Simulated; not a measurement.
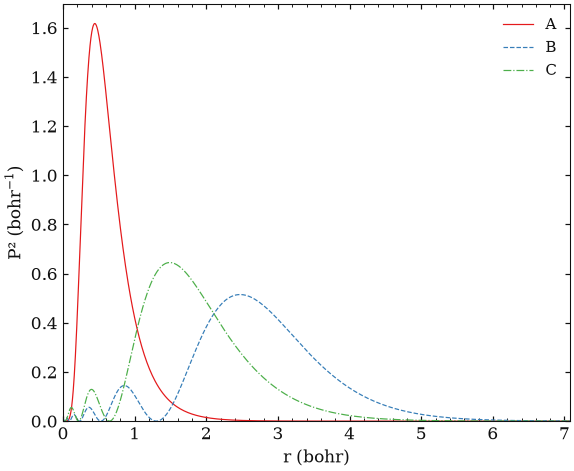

The radial probability densities P² of 6s up, 5d up and 4f up. A is 4f up; B is 6s up; C is 5d up. 4f up: outer maximum at 0.443 bohr, ⟨r⟩ = 0.638 bohr, 0 nodes, eigenvalue −46.7 eV; 5d up: outer maximum at 1.49 bohr, ⟨r⟩ = 1.85 bohr, 2 nodes, eigenvalue −23.1 eV; 6s up: outer maximum at 2.47 bohr, ⟨r⟩ = 2.72 bohr, 5 nodes, eigenvalue −21.3 eV. The innermost lobes are too small to be seen at this scale.

## Atomic calculation for Ta²⁺

System: the tantalum ion Ta²⁺ in the configuration [Kr] 4d10 4f14 5s2 5p5 5d3 6s1 (high spin).
Method: scalar-relativistic Kohn-Sham, r2SCAN, spin-polarised, spherical densities, finite nucleus (the in-house radial solver).

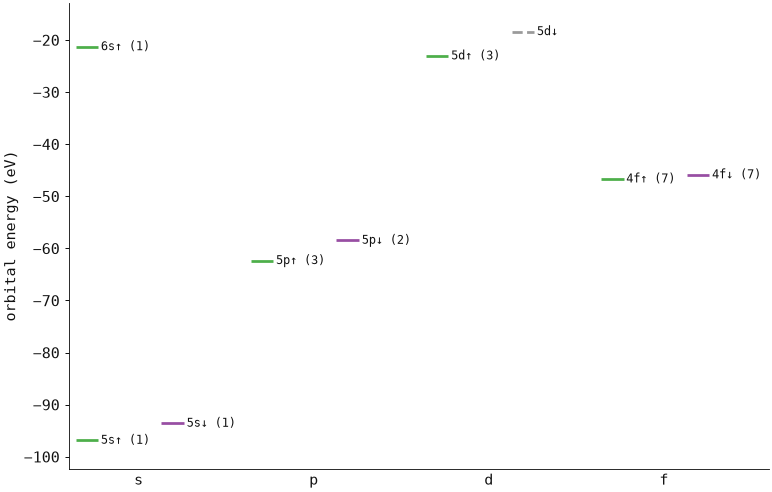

The outer levels are drawn by angular momentum (occupations in brackets, up spins at the left of each column and down spins at the right, empty levels dashed). The highest occupied level is 6s up at −21.3 eV. The highest 4 occupied levels, from the top down, are 6s up (−21.3 eV), 5d up (−23.1 eV), 4f down (−45.9 eV), 4f up (−46.7 eV). The lowest empty level drawn is 5d down at −18.4 eV. The largest exchange splitting (down less up) among the shells drawn in both spins is that of 5d, 4.66 eV. The open 5p shell lies under a filled one.

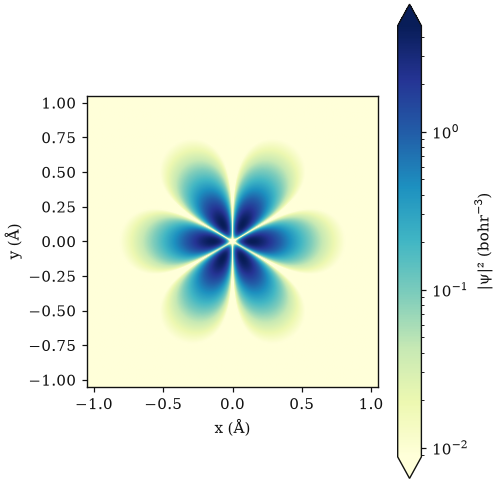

The 4f(x(x²−3y²)) orbital of down spin. In the xy plane through the nucleus, the colour gives |ψ|² on a logarithmic scale. (1 bohr = 0.529 Å.) The radial function comes from the spherical calculation and is multiplied by a real spherical harmonic; the overall sign is chosen so that the largest lobe of P(r) is positive; at the scalar-relativistic level it is the large component. It has three nodal planes that hold the z axis and no radial node. The maximum of P² lies at 0.442 bohr, ⟨r⟩ = 0.629 bohr, 90 % of the charge lies within 1.05 bohr, and the eigenvalue is −45.9 eV, with 7 electrons in the shell for this spin.

These pictures come from the run below.

### The input
```
Z 73
configuration [Kr] 4d10 4f14 5s2 5p5 5d3 6s1
relativity scalar-relativistic
functional r2scan,r2scan
spin polarised
nucleus finite rms 5.3507 fm
c 137.035999084
```

Energies in input and log are in hartree, lengths in bohr (the nuclear radius in fm).

### The program's output
```
1s      1   1.0000       -2479.09705884
2s      1   1.0000        -427.53507907
2p      1   3.0000        -374.69045982
3s      1   1.0000         -98.89965440
3p      1   3.0000         -83.10641350
3d      1   5.0000         -64.64387206
4s      1   1.0000         -20.99855327
4p      1   3.0000         -15.79526959
4d      1   5.0000          -9.10024670
4f      1   7.0000          -1.71482343
5s      1   1.0000          -3.55888926
5p      1   3.0000          -2.29166145
5d      1   3.0000          -0.84722621
6s      1   1.0000          -0.78190118
1s      2   1.0000       -2479.09137222
2s      2   1.0000        -427.52554268
2p      2   3.0000        -374.68050401
3s      2   1.0000         -98.89843192
3p      2   3.0000         -83.10362651
3d      2   5.0000         -64.63706240
4s      2   1.0000         -20.98718334
4p      2   3.0000         -15.78485077
4d      2   5.0000          -9.08701796
4f      2   7.0000          -1.68561875
5s      2   1.0000          -3.43889399
5p      2   2.0000          -2.14856440
5d      2   0.0000          -0.67586273
6s      2   0.0000          -0.61469557
Etot -15601.824158801845
Ekin 17137.643567389692
Encl -38474.357690563025
Eh 6049.944801692554
Exc -315.05483732106535
err 4.891446965849664e-06
it 12
```

### Orbitals

| orbital | occupation | energy (eV) | ⟨r⟩ (bohr) | outer maximum (bohr) |
| --- | --- | --- | --- | --- |
| 1s up | 1 | −67459.7 | 0.01867 | 0.0117 |
| 1s down | 1 | −67459.5 | 0.01867 | 0.0117 |
| 2s up | 1 | −11633.8 | 0.07894 | 0.0668 |
| 2s down | 1 | −11633.6 | 0.07894 | 0.0668 |
| 2p up | 3 | −10195.8 | 0.07057 | 0.0548 |
| 2p down | 3 | −10195.6 | 0.07057 | 0.0548 |
| 3s up | 1 | −2691.2 | 0.2046 | 0.188 |
| 3s down | 1 | −2691.2 | 0.2046 | 0.188 |
| 3p up | 3 | −2261.4 | 0.2047 | 0.186 |
| 3p down | 3 | −2261.4 | 0.2047 | 0.186 |
| 3d up | 5 | −1759.0 | 0.1857 | 0.152 |
| 3d down | 5 | −1758.9 | 0.1857 | 0.152 |
| 4s up | 1 | −571.400 | 0.4589 | 0.429 |
| 4s down | 1 | −571.090 | 0.4590 | 0.429 |
| 4p up | 3 | −429.811 | 0.4876 | 0.449 |
| 4p down | 3 | −429.528 | 0.4876 | 0.450 |
| 4d up | 5 | −247.630 | 0.5234 | 0.462 |
| 4d down | 5 | −247.270 | 0.5228 | 0.462 |
| 5s up | 1 | −96.842 | 1.100 | 0.989 |
| 5s down | 1 | −93.577 | 1.089 | 0.984 |
| 5p up | 3 | −62.359 | 1.279 | 1.12 |
| 5p down | 2 | −58.465 | 1.262 | 1.11 |
| 4f up | 7 | −46.663 | 0.6383 | 0.443 |
| 4f down | 7 | −45.868 | 0.6288 | 0.442 |
| 5d up | 3 | −23.054 | 1.847 | 1.49 |
| 6s up | 1 | −21.277 | 2.723 | 2.47 |
| 5d down | 0 | −18.391 | 1.857 | 1.46 |

### Key numbers

```tsv
quantity	value
outcome	converged
total energy	−15601.8242 hartree
kinetic energy	17137.6436 hartree
electron–nucleus energy	−38474.3577 hartree
Hartree energy	6049.9448 hartree
exchange–correlation energy	−315.054837 hartree
radius at density 0.001 e/bohr³	4.01 bohr
SCF iterations	12
hardware	1 CPU thread, shared host
```

The run behind this took 0.27 s (wall time) on one thread (processor not recorded).
